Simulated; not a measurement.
**Run report: Ta₁₆C, single-point calculation**

- system: Ta₁₆C (slab, 17 atoms in the cell)
- method: DFT, PBE, plane waves, PAW, PAW set soft_1, no spin polarisation

The structure derives from an entry of the Crystallography Open Database. Figures and captions count atoms from 1; the log counts them from 0 in places.

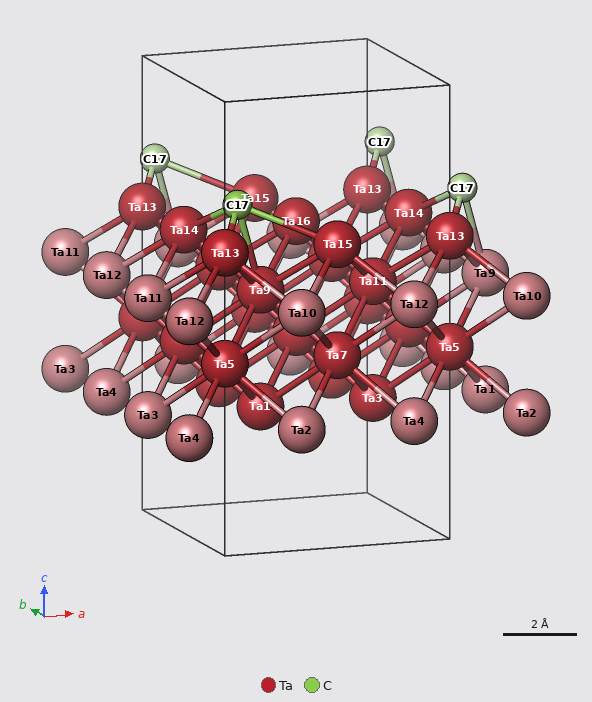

*The structure (ball-and-stick view of the cell of the calculation, with the vacuum cut short, seen slightly off an axis; neighbours outside the cell are drawn fainter; atoms are numbered from 1 in the order of the input). An atom can appear more than once, as a periodic image.*

The input
```yaml
crystal:
  lattice:
    - [6.6379342679, 0.0, 0.0]
    - [0.0, 6.6379342679, 0.0]
    - [0.0, 0.0, 20.2996559574]
  atoms:
    - { symbol: Ta, position: [0.25, 0.25, 0.1970476745] }
    - { symbol: Ta, position: [0.25, 0.75, 0.1970476745] }
    - { symbol: Ta, position: [0.75, 0.25, 0.1970476745] }
    - { symbol: Ta, position: [0.75, 0.75, 0.1970476745] }
    - { symbol: Ta, position: [0.0, 0.0, 0.278797019] }
    - { symbol: Ta, position: [0.0, 0.5, 0.278797019] }
    - { symbol: Ta, position: [0.5, 0.0, 0.278797019] }
    - { symbol: Ta, position: [0.5, 0.5, 0.278797019] }
    - { symbol: Ta, position: [0.25, 0.25, 0.3599139064] }
    - { symbol: Ta, position: [0.25, 0.75, 0.3599139064] }
    - { symbol: Ta, position: [0.75, 0.25, 0.3599139064] }
    - { symbol: Ta, position: [0.75, 0.75, 0.3599139064] }
    - { symbol: Ta, position: [0.0, 0.0, 0.4334879357] }
    - { symbol: Ta, position: [0.0, 0.5, 0.4334879357] }
    - { symbol: Ta, position: [0.5, 0.0, 0.4334879357] }
    - { symbol: Ta, position: [0.5, 0.5, 0.4334879357] }
    - { symbol: C, position: [0.125, 0.1875, 0.4853440796] }
basis:
  ecutwfc: 420
kpoints:
  mp_grid: { grid: [4, 4, 1] }
hamiltonian:
  xc: pbe
  pseudopotentials: { kind: paw, paw: { folder: soft_1 } }
scf:
  occupations: { method: gaussian, width: 0.1 }
output:
  forces: true
  eigenvalues: true
efield:
  axis: 3
  dipole_correction: true
  ramp_width: 0.04
accuracy: low
```

Run as:
```bash
dft run input.yaml --threads 8 --pin off --max-ram 22528MiB --backend cpu --events-out ev --progress --plain --runs-dir out
```

Output
```
Engine: dft, aarch64-unknown-linux-gnu
Pseudopotentials: kind: paw
Pseudopotential: Ta, paw, valence charge 13, recommended cutoff 420 eV (normal), [file]
Pseudopotential: C, paw, valence charge 4, recommended cutoff 420 eV (normal), [file]
Functional definition: PBE
  parameter kappa = 0.804
  parameter beta = 0.06672455060314922
  exchange = pbe_x(kappa = kappa, mu = beta*pi^2/3)
  correlation = pbe_c(beta = beta)
Crystal: 17 atoms, lattice volume = 894.447 Å³
Basis set: ecut = 420 eV, 17475 PW (Γ), exchange–correlation on 90×90×288 points (8 copies of the dense FFT grid, shifted against one another)
Bands: 128, of which v1, the nominal top of the filled ones, is band 106 counted from 1 (105 counted from 0)
Symmetry: 1 space group operations
Space group: P1 (ITA 1), of the structure as read, at distance tolerance 9.6e-5 Å
k-points: 10 of 16 (time reversal used)
Non-local potential: Ta, projectors of the file, l = 0: 3, l = 1: 2, l = 2: 2, l = 3: 1
Non-local potential: C, projectors of the file, l = 0: 2, l = 1: 2, l = 2: 1
PAW form: soft (Blöchl's): semilocal exchange-correlation on the pseudo side does not see the compensation charge
PAW one-centre angular grid: Ta, 590 points (default); XC on 64 Gauss nodes
PAW one-centre angular grid: C, 110 points (default); XC on 64 Gauss nodes
Initial density: superposition of atomic densities (neutral atoms: chi_scale 0, normalization atom)
Initial wavefunctions: pseudopotential atomic-orbital guess
Functional: x = pbe(κ = 0.804, μ = 0.2195149727645171), c = pbe(β = 0.06672455060314922)
SCF iter   1: F=—  HF=-159185.573081 eV  |F-HF|=—  |Δ(HF+E_count)|=         —  Δρ=5.21e-2  dr2=1.75e2  ethr=3.10e-3  p=-0.000 e·Å  D=-2.45e-6 V/Å  ΔV_dip=0.00 eV  dr2_dipole=1.47e1  V_vac-E_F(+/−)=6.88/6.88 eV  ⟨swp⟩=10.0  Hψ=6621  notcnv=0
efield: sawtooth ramp at fractional position 0.8212 (placed from the atoms, in the widest stretch of the axis that holds none; the zero of the levels goes with the place), width 0.0400; the density the first Hamiltonian is built on has a dipole p = -0.000 e·Å; the dipole correction subtracts the counter field D = -2.45e-6 V/Å, which shifts the + side's vacuum level by +0.00 eV against the − side's; the planar-averaged density in the ramp window peaks in size at 2.4e-6 e/Å³
preconditioner: auto → LDOS  [metal: Δε(μ)=0.061 eV  Ē_g=4.542 eV  σ=0.100 eV  W_gap=0.33  n_scr=160 (ndim 8)  ℏωp=11.4 eV  f_vac=0.549  D(μ)=9.17/eV (n_scr^D=40)  β→1.0]
SCF iter   2: F=—  HF=-159246.010016 eV  |F-HF|=—  |Δ(HF+E_count)|=    6.04e1  Δρ=1.20e-1  dr2=2.28e3  ethr=3.10e-3  p=-1.386 e·Å  D=-2.80e-1 V/Å  ΔV_dip=5.69 eV  dr2_dipole=9.24e2  V_vac-E_F(+/−)=3.40/-2.29 eV  ⟨swp⟩=19.9  Hψ=12223  notcnv=0  defer=101  recentre
SCF iter   3: F=—  HF=-159172.002570 eV  |F-HF|=—  |Δ(HF+E_count)|=    7.40e1  Δρ=2.92e-2  dr2=6.68e1  ethr=3.10e-3  p=-0.139 e·Å  D=-2.80e-2 V/Å  ΔV_dip=0.57 eV  dr2_dipole=7.15e0  V_vac-E_F(+/−)=6.20/5.66 eV  ⟨swp⟩=12.4  Hψ=7265  notcnv=0  defer=112
SCF iter   4: F=—  HF=-159166.697419 eV  |F-HF|=—  |Δ(HF+E_count)|=    5.31e0  Δρ=9.48e-3  dr2=2.07e0  ethr=3.10e-3  p=0.489 e·Å  D=9.89e-2 V/Å  ΔV_dip=-2.01 eV  dr2_dipole=3.45e-1  V_vac-E_F(+/−)=4.43/6.41 eV  ⟨swp⟩=9.8  Hψ=4056  notcnv=0  defer=104
SCF iter   5: F=—  HF=-159166.382329 eV  |F-HF|=—  |Δ(HF+E_count)|=   3.15e-1  Δρ=3.27e-3  dr2=2.11e-1  ethr=9.74e-4  p=0.163 e·Å  D=3.30e-2 V/Å  ΔV_dip=-0.67 eV  dr2_dipole=7.55e-6  V_vac-E_F(+/−)=4.61/5.26 eV  ⟨swp⟩=4.9  Hψ=2128  notcnv=0  defer=111
SCF iter   6: F=—  HF=-159166.367147 eV  |F-HF|=—  |Δ(HF+E_count)|=   1.52e-2  Δρ=1.54e-3  dr2=4.94e-2  ethr=9.97e-5  p=-0.022 e·Å  D=-4.47e-3 V/Å  ΔV_dip=0.09 eV  dr2_dipole=8.11e-3  V_vac-E_F(+/−)=4.44/4.34 eV  ⟨swp⟩=4.0  Hψ=1984  notcnv=0  defer=99
SCF iter   7: F=—  HF=-159166.364623 eV  |F-HF|=—  |Δ(HF+E_count)|=   2.52e-3  Δρ=5.16e-4  dr2=7.70e-3  ethr=2.33e-5  p=-0.081 e·Å  D=-1.65e-2 V/Å  ΔV_dip=0.33 eV  dr2_dipole=1.20e-3  V_vac-E_F(+/−)=4.40/4.06 eV  ⟨swp⟩=3.4  Hψ=2007  notcnv=0  defer=97
SCF iter   8: F=—  HF=-159166.364145 eV  |F-HF|=—  |Δ(HF+E_count)|=   4.79e-4  Δρ=2.56e-4  dr2=6.42e-3  ethr=3.63e-6  p=-0.095 e·Å  D=-1.91e-2 V/Å  ΔV_dip=0.39 eV  dr2_dipole=2.65e-3  V_vac-E_F(+/−)=4.37/3.99 eV  ⟨swp⟩=2.7  Hψ=1728  notcnv=0  defer=96
SCF iter   9: F=—  HF=-159166.363952 eV  |F-HF|=—  |Δ(HF+E_count)|=   1.93e-4  Δρ=1.49e-4  dr2=3.66e-3  ethr=3.03e-6  p=-0.102 e·Å  D=-2.06e-2 V/Å  ΔV_dip=0.42 eV  dr2_dipole=1.65e-3  V_vac-E_F(+/−)=4.37/3.95 eV  ⟨swp⟩=1.3  Hψ=1192  notcnv=0  defer=95
SCF iter  10: F=—  HF=-159166.364121 eV  |F-HF|=—  |Δ(HF+E_count)|=   1.69e-4  Δρ=4.51e-5  dr2=3.95e-5  ethr=1.72e-6  p=-0.089 e·Å  D=-1.79e-2 V/Å  ΔV_dip=0.36 eV  dr2_dipole=1.56e-5  V_vac-E_F(+/−)=4.38/4.01 eV  ⟨swp⟩=2.1  Hψ=1405  notcnv=0  defer=95
SCF iter  11: F=—  HF=-159166.364066 eV  |F-HF|=—  |Δ(HF+E_count)|=   5.50e-5  Δρ=1.99e-5  dr2=1.29e-5  ethr=1.86e-8  p=-0.086 e·Å  D=-1.73e-2 V/Å  ΔV_dip=0.35 eV  dr2_dipole=3.28e-7  V_vac-E_F(+/−)=4.37/4.02 eV  ⟨swp⟩=4.6  Hψ=2480  notcnv=0  defer=95
SCF iter  12: F=—  HF=-159166.364067 eV  |F-HF|=—  |Δ(HF+E_count)|=   1.33e-6  Δρ=7.85e-6  dr2=1.43e-6  ethr=6.10e-9  p=-0.085 e·Å  D=-1.72e-2 V/Å  ΔV_dip=0.35 eV  dr2_dipole=1.72e-8  V_vac-E_F(+/−)=4.37/4.02 eV  ⟨swp⟩=2.1  Hψ=1615  notcnv=0  defer=95
SCF iter  13: F=—  HF=-159166.364068 eV  |F-HF|=—  |Δ(HF+E_count)|=   3.73e-7  Δρ=2.50e-6  dr2=1.55e-7  ethr=6.75e-10  p=-0.085 e·Å  D=-1.72e-2 V/Å  ΔV_dip=0.35 eV  dr2_dipole=4.40e-10  V_vac-E_F(+/−)=4.37/4.02 eV  ⟨swp⟩=3.4  Hψ=1895  notcnv=0  defer=95
SCF iter  14: F=-159166.364068 eV  HF=-159166.364068 eV  |F-HF|=4.37e-9  |Δ(HF+E_count)|=   3.28e-8  Δρ=8.34e-7  dr2=1.30e-8  ethr=4.72e-11  p=-0.085 e·Å  D=-1.71e-2 V/Å  ΔV_dip=0.35 eV  dr2_dipole=2.22e-10  V_vac-E_F(+/−)=4.37/4.02 eV  ⟨swp⟩=22.9  Hψ=7968  notcnv=0
SCF 1 converged in 14 iterations: F = -159166.364068 eV  dr2 = 1.30e-8
  greatest PAW one-centre occupation: 0.999 electrons in one spin orbital (limit 2), on the Ta atom at site 6 (counted from 0), in its partial waves of l = 0
```

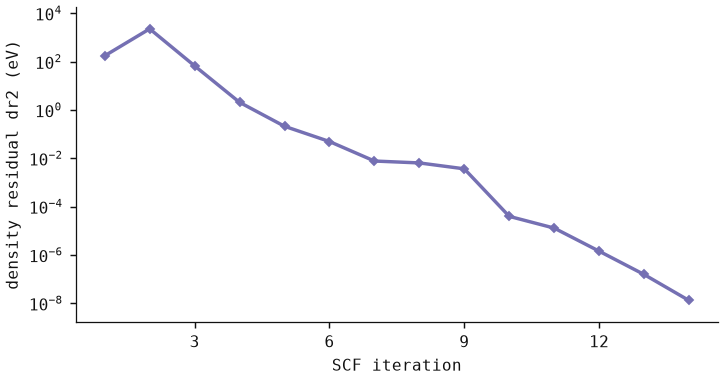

*Convergence of the self-consistent field: density residual dr2 against the SCF iteration.*

The residual comes down, with one marked jump up, by a factor of about 15, at step 2.

```
SCF converged after 14 iterations
Free energy (F): -159166.364068 eV
Harris-Foulkes:  -159166.364068 eV  (|F-HF|=4.37e-9)
Internal energy: -159166.298559 eV  (E = F + TS)
E sigma→0 (E₀):  -159166.331313 eV
Entropy (-TS):   -0.065509 eV (-3.853 meV/atom)
Fermi energy:    3.522718 eV
Dipole field:    D = -0.017155 V/Å  (p = -0.084797 e·Å, saw-weighted, corrected)
Work function:   Φ+ = 4.3726 eV   Φ− = 4.0243 eV
Levels:          The Fermi level and band energies are counted from a zero that moves with the ramp; work functions are not
--- Per-component energies (eV) ---
  E_band       = -4904.794883
  E_kinetic    = 6337.983899
  E_local      = -153255.979971  (includes V_loc(G=0)·N_el)
  E_nonlocal   = -151.150837
  E_hartree    = 73790.961739
  E_xc         = -5162.350187
  E_vxc        = -3762.836040  (∫ρ·V_xc dr)
  E_paw        = -132971.422765  (= ΣΔE_a)
  E_vpaw       = -1653.198964  (= ΣTr[D̂ρ^β])
  E_aug_tail   = 0.001494  (compensation charges beyond the density's cutoff)
  E_efield     = 0.000727  (sawtooth field / dipole correction)
  E_vefield    = -1.527782  (∫n·V_field dr)
  E_ewald      = 52245.657341
  E_smearing   = -0.065509  (= −TS)
  E_closure    = -0.000000  (closes the sum)
  Σ components = -159166.364068   (vs F -159166.364068, Δ=0.00e0)
--- Forces (eV/Å), atoms counted from 1 ---
  atom   1  Ta     0.06341577     0.04121516     0.98619205
  atom   2  Ta    -0.02939266     0.00098386     0.89563132
  atom   3  Ta     0.01834595    -0.02670458     0.86258184
  atom   4  Ta     0.08817585     0.08330427     0.86694804
  atom   5  Ta     0.01960084     0.04377581    -1.28950120
  atom   6  Ta     0.02114334    -0.05508330    -0.81076011
  atom   7  Ta    -0.00135599     0.07563455    -0.69703888
  atom   8  Ta    -0.06390720    -0.10161798    -0.90612448
  atom   9  Ta     0.03498612     0.04697748    -0.32554374
  atom  10  Ta     0.52882558    -0.34231667    -0.44438367
  atom  11  Ta    -0.56659756     0.28501623    -0.59166542
  atom  12  Ta    -0.27208849    -0.11009790    -0.26323728
  atom  13  Ta    -2.33432153    -2.55830093    -0.26394508
  atom  14  Ta     0.21058987    -1.74450439     1.47176412
  atom  15  Ta    -0.65899379     0.21879886     0.56244959
  atom  16  Ta     0.04977714     0.06697177    -0.05304913
  atom  17  C      2.89179356     4.07594520    -0.00026620
  max |Σ_I F_I| component: 5.18e-5 eV/Å
--- Band table (eV; the first three rows and the last of 10) ---
  k-point 0: bands = ["-64.8397", "-64.8111", "-64.8062", "-64.8002", "-64.5899", "-64.5548", "-64.4737", "-63.9019", "-63.8878", "-63.8696", "-63.8195", "-63.7608", "-63.7294", "-63.5765", "-63.5737", "-63.5624", "-31.4148", "-31.4110", "-31.4066", "-31.3971", "-31.3889", "-31.3835", "-31.3469", "-31.2771", "-31.2552", "-31.2485", "-31.2432", "-31.2051", "-31.1907", "-31.1861", "-31.1293", "-31.1249", "-31.1225", "-31.1011", "-31.0419", "-30.9591", "-30.9216", "-30.6984", "-30.6266", "-30.5968", "-30.5390", "-30.5272", "-30.4939", "-30.4618", "-30.4517", "-30.4289", "-30.3678", "-30.3244", "-30.3143", "-30.2870", "-30.2814", "-30.2708", "-30.2059", "-30.0886", "-30.0804", "-30.0179", "-29.9656", "-29.9363", "-29.9220", "-29.9106", "-29.8912", "-29.8846", "-29.8605", "-29.8182", "-5.7964", "-3.6637", "-1.6183", "-0.8943", "-0.8532", "-0.8119", "-0.7992", "-0.4667", "-0.4061", "-0.2862", "-0.1764", "-0.0575", "0.0223", "0.0564", "0.0616", "0.5373", "0.9444", "1.0976", "1.3983", "1.5959", "1.6574", "1.6765", "1.8783", "1.9328", "2.0086", "2.0444", "2.0843", "2.1298", "2.1521", "2.1682", "2.2854", "2.5319", "2.6441", "2.9832", "3.0816", "3.1294", "3.4086", "3.4519", "3.4957", "3.5367", "3.6508", "3.7110", "3.7308", "3.8695", "3.9123", "3.9156", "4.0709", "4.1546", "4.2104", "4.3568", "4.5147", "4.5411", "4.8166", "5.0324", "5.0871", "5.2406", "5.3279", "5.3618", "5.5292", "5.5692", "5.7253", "5.7873", "5.9306", "5.9802"]
  k-point 1: bands = ["-64.8394", "-64.8108", "-64.8060", "-64.8010", "-64.5896", "-64.5551", "-64.4737", "-63.9012", "-63.8880", "-63.8699", "-63.8199", "-63.7611", "-63.7290", "-63.5760", "-63.5734", "-63.5632", "-31.4076", "-31.3977", "-31.3889", "-31.3831", "-31.3742", "-31.3658", "-31.3497", "-31.2791", "-31.2537", "-31.2396", "-31.2314", "-31.2206", "-31.1914", "-31.1821", "-31.1610", "-31.1369", "-31.1172", "-31.1049", "-31.0328", "-30.9897", "-30.9205", "-30.7024", "-30.6440", "-30.6004", "-30.5548", "-30.5224", "-30.4909", "-30.4755", "-30.4597", "-30.4416", "-30.3583", "-30.3457", "-30.3323", "-30.3019", "-30.2940", "-30.2588", "-30.1481", "-30.0650", "-30.0529", "-29.9964", "-29.9601", "-29.9353", "-29.9305", "-29.9146", "-29.8996", "-29.8917", "-29.8752", "-29.8332", "-5.7363", "-3.3989", "-1.5964", "-1.4358", "-0.8556", "-0.5528", "-0.5269", "-0.3583", "-0.2590", "-0.1903", "-0.0992", "0.1085", "0.1864", "0.2654", "0.3009", "0.6506", "1.0301", "1.0933", "1.3101", "1.3993", "1.5539", "1.6246", "1.7235", "1.7683", "1.8510", "1.9569", "2.0260", "2.0892", "2.1999", "2.2835", "2.4630", "2.5112", "2.6972", "2.7704", "2.9423", "3.0351", "3.1571", "3.2499", "3.3594", "3.4139", "3.4992", "3.6065", "3.6625", "3.7889", "3.9192", "4.0090", "4.0450", "4.1613", "4.1832", "4.2136", "4.2953", "4.4432", "4.5113", "4.5786", "4.6888", "4.9709", "5.2122", "5.2382", "5.3261", "5.4439", "5.5874", "5.6402", "5.7919", "5.8792"]
  k-point 2: bands = ["-64.8391", "-64.8105", "-64.8054", "-64.8022", "-64.5893", "-64.5554", "-64.4737", "-63.9003", "-63.8883", "-63.8703", "-63.8204", "-63.7613", "-63.7286", "-63.5756", "-63.5728", "-63.5640", "-31.4008", "-31.3853", "-31.3832", "-31.3622", "-31.3555", "-31.3523", "-31.3055", "-31.2947", "-31.2523", "-31.2431", "-31.2378", "-31.2289", "-31.2235", "-31.1695", "-31.1500", "-31.1488", "-31.1230", "-31.1091", "-31.0601", "-30.9912", "-30.9193", "-30.7116", "-30.6662", "-30.5842", "-30.5726", "-30.5352", "-30.5008", "-30.4749", "-30.4692", "-30.4521", "-30.3644", "-30.3467", "-30.3408", "-30.3066", "-30.2944", "-30.2600", "-30.0943", "-30.0490", "-30.0171", "-29.9810", "-29.9514", "-29.9438", "-29.9347", "-29.9215", "-29.9137", "-29.9035", "-29.8809", "-29.8524", "-5.6751", "-2.7147", "-2.5571", "-1.2407", "-0.9657", "-0.2588", "-0.1151", "-0.0577", "-0.0321", "0.0127", "0.1205", "0.2271", "0.2573", "0.5682", "0.6264", "0.6827", "0.7502", "0.8285", "0.9337", "1.2351", "1.5074", "1.5550", "1.6031", "1.6390", "1.8496", "2.0746", "2.0790", "2.1046", "2.1211", "2.4500", "2.5751", "2.6167", "2.6871", "2.7146", "2.7704", "2.8654", "2.8839", "2.9208", "3.0792", "3.1148", "3.2080", "3.2637", "3.4644", "3.7669", "3.8239", "3.8341", "3.9170", "4.0126", "4.0924", "4.1848", "4.3403", "4.4123", "4.5709", "4.5957", "4.6543", "4.7064", "4.7587", "4.8559", "5.1646", "5.4471", "5.5818", "5.6189", "5.6896", "5.7844"]
  k-point 9: bands = ["-64.8387", "-64.8078", "-64.8059", "-64.8049", "-64.5891", "-64.5554", "-64.4739", "-63.8998", "-63.8865", "-63.8722", "-63.8210", "-63.7615", "-63.7284", "-63.5756", "-63.5730", "-63.5638", "-31.3798", "-31.3545", "-31.3509", "-31.3481", "-31.3033", "-31.2970", "-31.2919", "-31.2806", "-31.2706", "-31.2676", "-31.2582", "-31.2560", "-31.2326", "-31.2060", "-31.1640", "-31.1240", "-31.1049", "-31.0885", "-31.0773", "-31.0086", "-30.9925", "-30.7217", "-30.6593", "-30.6266", "-30.5479", "-30.5079", "-30.5069", "-30.4904", "-30.4585", "-30.4495", "-30.3770", "-30.3589", "-30.3564", "-30.3351", "-30.3284", "-30.2564", "-30.0800", "-30.0554", "-30.0326", "-29.9721", "-29.9584", "-29.9369", "-29.9312", "-29.9287", "-29.9033", "-29.8874", "-29.8799", "-29.8281", "-5.6416", "-1.7418", "-1.6934", "-1.6767", "-1.5216", "-0.3149", "-0.2182", "-0.0923", "0.0915", "0.5446", "0.6229", "0.8909", "0.9800", "1.0721", "1.0850", "1.0889", "1.2074", "1.2501", "1.3002", "1.3236", "1.3544", "1.4799", "1.5550", "1.6046", "1.6366", "1.6407", "1.6613", "1.6757", "1.9684", "2.0076", "2.0321", "2.1832", "2.2988", "2.3229", "2.3404", "2.4715", "2.5044", "2.5917", "2.5948", "2.7140", "2.7358", "2.8259", "2.9820", "3.4009", "3.4521", "3.4701", "3.6206", "3.8530", "3.8673", "3.8709", "3.8726", "4.0360", "4.1252", "4.3020", "4.3467", "4.4003", "4.6641", "4.8604", "5.1266", "5.1393", "5.2944", "5.4806", "5.5640", "5.6229"]
```

Summary

```csv
quantity,value
outcome,converged
electrons treated,212
free energy,−159166.3641 eV
Fermi energy,3.523 eV
gap on the k-point mesh,none (metallic)
largest force (length of the vector),4.998 eV/Å
hardware,"8 threads of Arm Neoverse N1, 98 GiB of memory available, shared host"
wall time,51 s (CPU time 6.1 min)
peak memory,3.7 GiB
```

Remarks

Settings chosen away from the usual ones: accuracy set to low. These settings are looser than, or depart from, a standard set-up, so the numbers are not reference values for this system. The input asks for low accuracy. Spin–orbit coupling is left out, which matters for Ta.
